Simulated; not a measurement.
## Run report: Si3H7ClO, molecular dynamics (part 1 of 2)

System: Si3H7ClO.
Method: RKS PBE/6-31G*.

The geometry comes from this level: PBE0-D4/def2-TZVP. Figures and captions count atoms from 1; the log counts them from 0 in places.

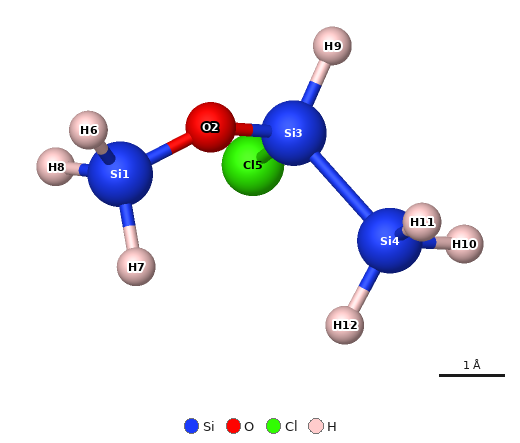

*The structure as given in the input (ball-and-stick view, seen at a tilt; atoms are numbered from 1 in the order of the input).*

Bond lengths as drawn: Cl–Si 2.06 Å, H–Si 1.48 to 1.49 Å, O–Si 1.63 to 1.64 Å and Si–Si 2.34 Å.

**The input**
```yaml
crystal:
  periodic: [false, false, false]
  atoms:
    - {symbol: Si, position_ang: [-2.066716, -0.815661, -0.527855]}
    - {symbol: O, position_ang: [-1.073256, -0.109196, 0.574336]}
    - {symbol: Si, position_ang: [0.177416, 0.911984, 0.771723]}
    - {symbol: Si, position_ang: [2.195215, -0.069109, 0.106004]}
    - {symbol: Cl, position_ang: [-0.109061, 2.582987, -0.406973]}
    - {symbol: H, position_ang: [-2.852820, -1.853020, 0.180473]}
    - {symbol: H, position_ang: [-1.258385, -1.444407, -1.604878]}
    - {symbol: H, position_ang: [-2.974505, 0.198029, -1.117899]}
    - {symbol: H, position_ang: [0.162945, 1.376031, 2.178512]}
    - {symbol: H, position_ang: [3.305455, 0.901133, 0.294282]}
    - {symbol: H, position_ang: [2.467115, -1.287505, 0.915457]}
    - {symbol: H, position_ang: [2.103897, -0.446464, -1.329183]}
basis:
  gaussian: {orbitals: "6-31G*"}
hamiltonian: {xc: {name: PBE}}
md: {timestep: 2 fs, n_steps: 20, ensemble: nve, temperature: 700, initial_velocities: maxwell_boltzmann, seed: 206}
```

Hardware: 4 threads of AMD EPYC, 23 GiB of memory available, shared host.

Command:
```bash
dft run in.yaml --threads 4 --pin off --events-out ev --progress --plain --max-ram 10444MiB
```

**The program's output**
```
Functional definition: PBE
  name "PBE"
  cite "Perdew, Burke & Ernzerhof, Phys. Rev. Lett. 77, 3865 (1996) doi:10.1103/PhysRevLett.77.3865"
  parent pbe
  parameter kappa = 0.804
  parameter beta = 0.06672455060314922
  exchange = pbe_x(kappa = kappa, mu = beta*pi^2/3)
  correlation = pbe_c(beta = beta)
1292 factors; their error is unknown
mean field evaluation 1: about -38291.9492 eV, gradient 5.6e1 eV
mean field evaluation 2: about -38258.3974 eV, gradient 1.4e2 eV
mean field evaluation 4: about -38297.6463 eV, gradient 6.3e0 eV
mean field evaluation 8: about -38297.6508 eV, gradient 1.2e-1 eV
mean field evaluation 16: about -38297.6509 eV, gradient 5.1e-5 eV
mean field -38297.65088023 eV, -1407.4127107684 hartree, gradient 5.1e-5 eV, S^2 0.000000; 0 other end points of the search recorded, 0 dependent functions left out
the calculation of the forces begins
reference -38297.65092709 eV, -1407.4127124904 hartree; 37, 37 occupied and 68, 68 virtual orbitals, 1292 factors
md step     0: t =     0.00 fs  T =   700.0 K  F+E_penalty+E_count = -38297.65088023 eV  E_kin = 0.904820 eV  conserved = -38296.74606024 eV  (26 SCF iters)
these checks for a lower state are left out or cut short: starts, cluster_reference, orbital_swaps, neighbouring_geometries, increment
1292 factors; their error is unknown
mean field -38297.45869711 eV, -1407.4056481691 hartree, gradient 8.5e-6 eV, S^2 0.000000; 0 other end points of the search recorded, 0 dependent functions left out
[... from here on the field's lines of each further geometry are left out, up to the last ...]
md step     1: t =     2.00 fs  T =   571.1 K  F+E_penalty+E_count = -38297.45869711 eV  E_kin = 0.738158 eV  conserved = -38296.72053961 eV  (28 SCF iters)
md step     2: t =     4.00 fs  T =   425.3 K  F+E_penalty+E_count = -38297.25703879 eV  E_kin = 0.549756 eV  conserved = -38296.70728253 eV  (28 SCF iters)
md step     3: t =     6.00 fs  T =   397.2 K  F+E_penalty+E_count = -38297.23963864 eV  E_kin = 0.513457 eV  conserved = -38296.72618166 eV  (29 SCF iters)
md step     4: t =     8.00 fs  T =   331.8 K  F+E_penalty+E_count = -38297.15389808 eV  E_kin = 0.428900 eV  conserved = -38296.72499785 eV  (28 SCF iters)
md step     5: t =    10.00 fs  T =   216.9 K  F+E_penalty+E_count = -38296.99199836 eV  E_kin = 0.280375 eV  conserved = -38296.71162320 eV  (28 SCF iters)
md step     6: t =    12.00 fs  T =   207.5 K  F+E_penalty+E_count = -38296.96926342 eV  E_kin = 0.268183 eV  conserved = -38296.70107997 eV  (27 SCF iters)
md step     7: t =    14.00 fs  T =   360.7 K  F+E_penalty+E_count = -38297.19720074 eV  E_kin = 0.466210 eV  conserved = -38296.73099103 eV  (28 SCF iters)
md step     8: t =    16.00 fs  T =   426.4 K  F+E_penalty+E_count = -38297.28652010 eV  E_kin = 0.551153 eV  conserved = -38296.73536719 eV  (28 SCF iters)
md step     9: t =    18.00 fs  T =   381.5 K  F+E_penalty+E_count = -38297.19679593 eV  E_kin = 0.493174 eV  conserved = -38296.70362236 eV  (28 SCF iters)
md step    10: t =    20.00 fs  T =   453.5 K  F+E_penalty+E_count = -38297.30880049 eV  E_kin = 0.586202 eV  conserved = -38296.72259887 eV  (28 SCF iters)
md step    11: t =    22.00 fs  T =   530.6 K  F+E_penalty+E_count = -38297.41793353 eV  E_kin = 0.685853 eV  conserved = -38296.73208033 eV  (27 SCF iters)
md step    12: t =    24.00 fs  T =   477.5 K  F+E_penalty+E_count = -38297.34232925 eV  E_kin = 0.617168 eV  conserved = -38296.72516086 eV  (27 SCF iters)
md step    13: t =    26.00 fs  T =   377.7 K  F+E_penalty+E_count = -38297.19448326 eV  E_kin = 0.488169 eV  conserved = -38296.70631398 eV  (27 SCF iters)
md step    14: t =    28.00 fs  T =   395.5 K  F+E_penalty+E_count = -38297.22614335 eV  E_kin = 0.511178 eV  conserved = -38296.71496490 eV  (28 SCF iters)
md step    15: t =    30.00 fs  T =   444.7 K  F+E_penalty+E_count = -38297.31192959 eV  E_kin = 0.574833 eV  conserved = -38296.73709628 eV  (28 SCF iters)
md step    16: t =    32.00 fs  T =   357.5 K  F+E_penalty+E_count = -38297.17637936 eV  E_kin = 0.462103 eV  conserved = -38296.71427670 eV  (28 SCF iters)
md step    17: t =    34.00 fs  T =   314.7 K  F+E_penalty+E_count = -38297.11270363 eV  E_kin = 0.406754 eV  conserved = -38296.70594974 eV  (29 SCF iters)
md step    18: t =    36.00 fs  T =   390.1 K  F+E_penalty+E_count = -38297.23334391 eV  E_kin = 0.504283 eV  conserved = -38296.72906069 eV  (28 SCF iters)
md step    19: t =    38.00 fs  T =   389.6 K  F+E_penalty+E_count = -38297.23260231 eV  E_kin = 0.503588 eV  conserved = -38296.72901403 eV  (28 SCF iters)
the calculation of the forces begins
reference -38297.09353682 eV, -1407.3922287758 hartree; 37, 37 occupied and 68, 68 virtual orbitals, 1292 factors
1292 factors; their error is unknown
mean field evaluation 192: about -38297.0935 eV, gradient 1.3e-3 eV
mean field -38297.09348794 eV, -1407.3922269794 hartree, gradient 2.6e-5 eV, S^2 0.000000; 1 other end points of the search recorded, 0 dependent functions left out
the calculation of the forces begins
reference -38297.09353682 eV, -1407.3922287758 hartree; 37, 37 occupied and 68, 68 virtual orbitals, 1292 factors
md step    20: t =    40.00 fs  T =   294.8 K  F+E_penalty+E_count = -38297.09348794 eV  E_kin = 0.381123 eV  conserved = -38296.71236539 eV  (29 SCF iters)
```

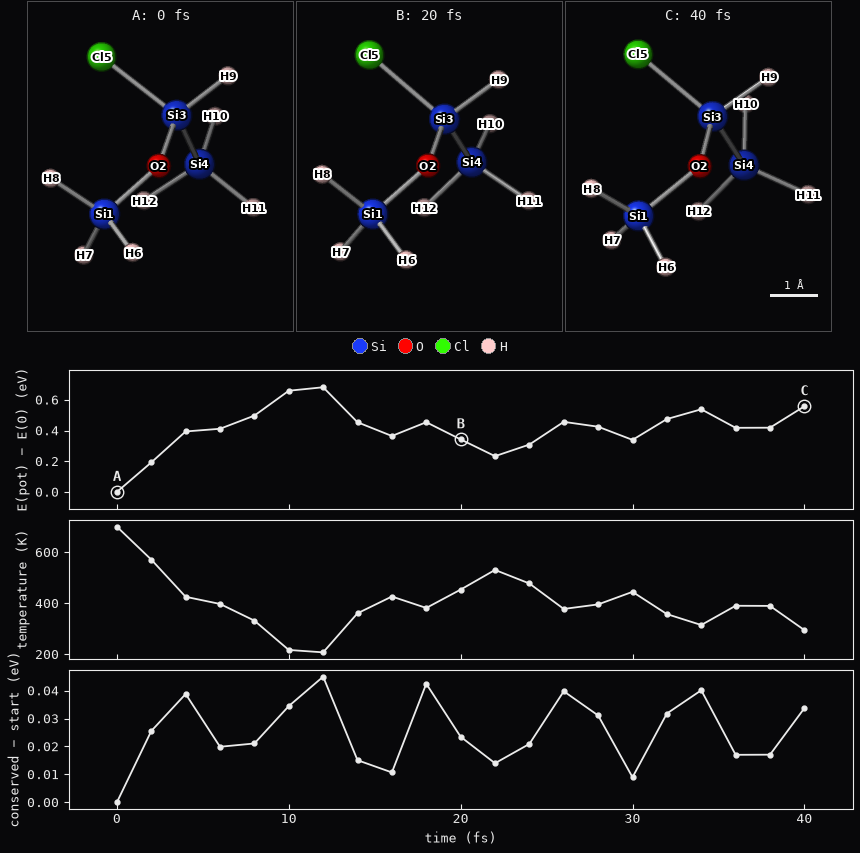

*Frames of the molecular dynamics (ball-and-stick, seen at a tilt) above the curves, on which the letters mark them.*

The trajectory kept here has 21 frames over 40 fs. The temperature starts at 700 K, ranges from 207 to 700 K and averages 402 K over the second half. The potential energy ends 0.557 eV above its first value. The conserved quantity stays within 0.045 eV. After an unweighted best fit of the last frame on the first, the root-mean-square displacement is 0.35 Å, and H12 has moved furthest (0.64 Å).

```
Total energy: -38297.09353682 eV, -1407.3922287758 hartree
Atom 0 at    -2.228326    -0.835462    -0.560941 Å, force     2.069893     1.227590     1.364990 eV/Å
Atom 1 at    -1.111122    -0.137348     0.654018 Å, force    -0.996732    -0.046086    -1.048074 eV/Å
Atom 2 at     0.216807     0.909375     0.697805 Å, force    -0.154609    -1.318920    -0.344251 eV/Å
Atom 3 at     2.354713    -0.113218     0.166181 Å, force     0.469376     0.798297    -1.424997 eV/Å
Atom 4 at    -0.141405     2.646893    -0.406911 Å, force     0.039898    -0.062911    -0.068133 eV/Å
Atom 5 at    -2.713637    -2.105679    -0.084270 Å, force    -0.251651    -0.917554     0.607845 eV/Å
Atom 6 at    -1.348437    -1.073391    -1.701860 Å, force     0.205238    -0.082922    -0.765774 eV/Å
Atom 7 at    -3.426830    -0.061056    -0.924903 Å, force    -0.185756     0.573534     0.024600 eV/Å
Atom 8 at     0.457928     1.352349     2.098348 Å, force    -0.220936     0.083889     0.200441 eV/Å
Atom 9 at     3.212555     1.207828     0.234374 Å, force    -0.339344    -0.985163     0.126759 eV/Å
Atom 10 at     2.766387    -1.105182     1.235827 Å, force    -0.074843     0.215345    -0.166192 eV/Å
Atom 11 at     2.705572    -0.718367    -1.302947 Å, force    -0.560534     0.514901     1.492785 eV/Å
Dipole moment:    -0.165737    -0.330202    -0.027358 e Å
```

**Trajectory as extended XYZ (Å, eV, eV/Å), 21 frames, from step=0 to step=20**
```
12
Properties=species:S:1:pos:R:3:forces:R:3 step=0 time_fs=0.0 energy=-38297.65088 temperature=700.0
Si   -2.0667   -0.8157   -0.5279   -0.3913  -0.2910  -0.4530
O    -1.0733   -0.1092    0.5743   -0.2028  -0.2141   0.6070
Si    0.1774    0.9120    0.7717    0.7584   0.1502   0.1500
Si    2.1952   -0.0691    0.1060   -0.1429   0.0740   0.0746
Cl   -0.1091    2.5830   -0.4070   -0.0642   0.5122  -0.3013
H    -2.8528   -1.8530    0.1805   -0.1534  -0.1919   0.1025
H    -1.2584   -1.4444   -1.6049    0.1012  -0.1418  -0.2229
H    -2.9745    0.1980   -1.1179   -0.1921   0.1532  -0.1315
H     0.1629    1.3760    2.1785   -0.0053   0.0852   0.2672
H     3.3055    0.9011    0.2943    0.2078   0.1459   0.0198
H     2.4671   -1.2875    0.9155    0.0695  -0.2116   0.1222
H     2.1039   -0.4465   -1.3292    0.0150  -0.0703  -0.2346
12
Properties=species:S:1:pos:R:3:forces:R:3 step=1 time_fs=2.0 energy=-38297.45870 temperature=571.1
Si   -2.0627   -0.8119   -0.5237   -1.1647  -0.8171  -0.7993
O    -1.0763   -0.0960    0.5762   -0.7324  -0.9208   0.3541
Si    0.1746    0.8907    0.7596    1.2572   1.3181   0.7661
Si    2.2069   -0.0638    0.1087   -0.6760  -0.1052   1.6361
Cl   -0.1113    2.5873   -0.4062   -0.0353   0.3639  -0.2829
H    -2.8882   -1.8929    0.1959    0.4077   0.4509  -0.2941
H    -1.2653   -1.4798   -1.6555   -0.2895   0.3163   0.4066
H    -3.0201    0.2457   -1.0577    0.2869  -0.3598   0.0021
H     0.0985    1.3949    2.1809    0.1470  -0.1355  -0.1608
H     3.3120    0.8663    0.2310    0.7361   0.5825   0.2531
H     2.3741   -1.2846    0.9581    0.2148  -0.0852   0.0194
H     2.1131   -0.4281   -1.2471   -0.1518  -0.6081  -1.9003
12
Properties=species:S:1:pos:R:3:forces:R:3 step=2 time_fs=4.0 energy=-38297.25704 temperature=425.3
Si   -2.0604   -0.8093   -0.5206   -1.7051  -1.0070  -0.9689
O    -1.0810   -0.0849    0.5789   -1.1438  -1.4955   0.1562
Si    0.1735    0.8713    0.7486    1.6053   2.3259   1.1780
Si    2.2176   -0.0586    0.1137   -0.7268  -0.3253   1.7645
Cl   -0.1137    2.5920   -0.4058   -0.0001   0.2127  -0.2574
H    -2.9079   -1.9155    0.2001    0.6730   0.7223  -0.4387
H    -1.2833   -1.5030   -1.6905   -0.4263   0.5741   0.7208
H    -3.0546    0.2796   -0.9974    0.5701  -0.6594   0.0012
H     0.0398    1.4086    2.1770    0.3196  -0.3041  -0.4283
H     3.3468    0.8538    0.1774    0.6705   0.5053   0.3619
H     2.2893   -1.2849    1.0016    0.3656   0.1490  -0.1810
H     2.1165   -0.4331   -1.2378   -0.2020  -0.6979  -1.9083
12
Properties=species:S:1:pos:R:3:forces:R:3 step=3 time_fs=6.0 energy=-38297.23964 temperature=397.2
Si   -2.0603   -0.8081   -0.5188   -1.8979  -0.9026  -0.9150
O    -1.0885   -0.0775    0.5819   -1.2613  -1.8066   0.0620
Si    0.1746    0.8550    0.7392    1.6885   2.9521   1.2230
Si    2.2274   -0.0539    0.1211   -0.3862  -0.5427   0.2276
Cl   -0.1160    2.5970   -0.4056    0.0382   0.0734  -0.2276
H    -2.9018   -1.9104    0.1874    0.6137   0.5901  -0.3284
H    -1.3177   -1.5043   -1.6980   -0.3076   0.5889   0.6469
H    -3.0674    0.2883   -0.9370    0.5543  -0.6420  -0.1348
H    -0.0068    1.4106    2.1568    0.4654  -0.3446  -0.3918
H     3.4072    0.8606    0.1376    0.0523   0.0036   0.3976
H     2.2185   -1.2795    1.0380    0.5242   0.2902  -0.3322
H     2.1122   -0.4647   -1.3015   -0.0836  -0.2597  -0.2274
12
Properties=species:S:1:pos:R:3:forces:R:3 step=4 time_fs=8.0 energy=-38297.15390 temperature=331.8
Si   -2.0629   -0.8081   -0.5183   -1.7054  -0.5060  -0.6519
O    -1.0991   -0.0745    0.5852   -1.0085  -1.8015   0.0802
Si    0.1780    0.8429    0.7315    1.4816   3.1064   0.9082
Si    2.2366   -0.0499    0.1288   -0.0379  -0.5886  -1.0690
Cl   -0.1182    2.6020   -0.4057    0.0730  -0.0413  -0.1972
H    -2.8723   -1.8827    0.1622    0.2330   0.0513   0.0247
H    -1.3638   -1.4830   -1.6807    0.0404   0.3578   0.1683
H    -3.0589    0.2724   -0.8818    0.2251  -0.3003  -0.3626
H    -0.0355    1.3995    2.1216    0.5433  -0.2398  -0.0537
H     3.4696    0.8676    0.1131   -0.5379  -0.4298   0.4190
H     2.1678   -1.2630    1.0618    0.6505   0.2516  -0.3460
H     2.1047   -0.5063   -1.3739    0.0428   0.1403   1.0801
12
Properties=species:S:1:pos:R:3:forces:R:3 step=5 time_fs=10.0 energy=-38296.99200 temperature=216.9
Si   -2.0679   -0.8088   -0.5187   -1.2439   0.0567  -0.2550
O    -1.1121   -0.0758    0.5886   -0.4519  -1.5203   0.1860
Si    0.1835    0.8349    0.7250    1.0595   2.8634   0.3778
Si    2.2458   -0.0468    0.1350    0.0904  -0.5361  -1.6957
Cl   -0.1204    2.6070   -0.4060    0.0983  -0.1307  -0.1644
H    -2.8338   -1.8531    0.1380   -0.3296  -0.7288   0.5029
H    -1.4084   -1.4481   -1.6569    0.5135  -0.0349  -0.5814
H    -3.0418    0.2450   -0.8405   -0.3152   0.2488  -0.6029
H    -0.0435    1.3791    2.0844    0.5392  -0.0387   0.4557
H     3.5115    0.8581    0.1046   -0.7859  -0.5654   0.4227
H     2.1420   -1.2369    1.0723    0.7090   0.0509  -0.2129
H     2.0988   -0.5426   -1.4050    0.1166   0.3349   1.5672
```

Cost: the run behind this (12 atoms in its input) needed 27 s of wall time on 4 threads of AMD EPYC 7B13. The machine was shared, so the time is rough. The program was a development build.
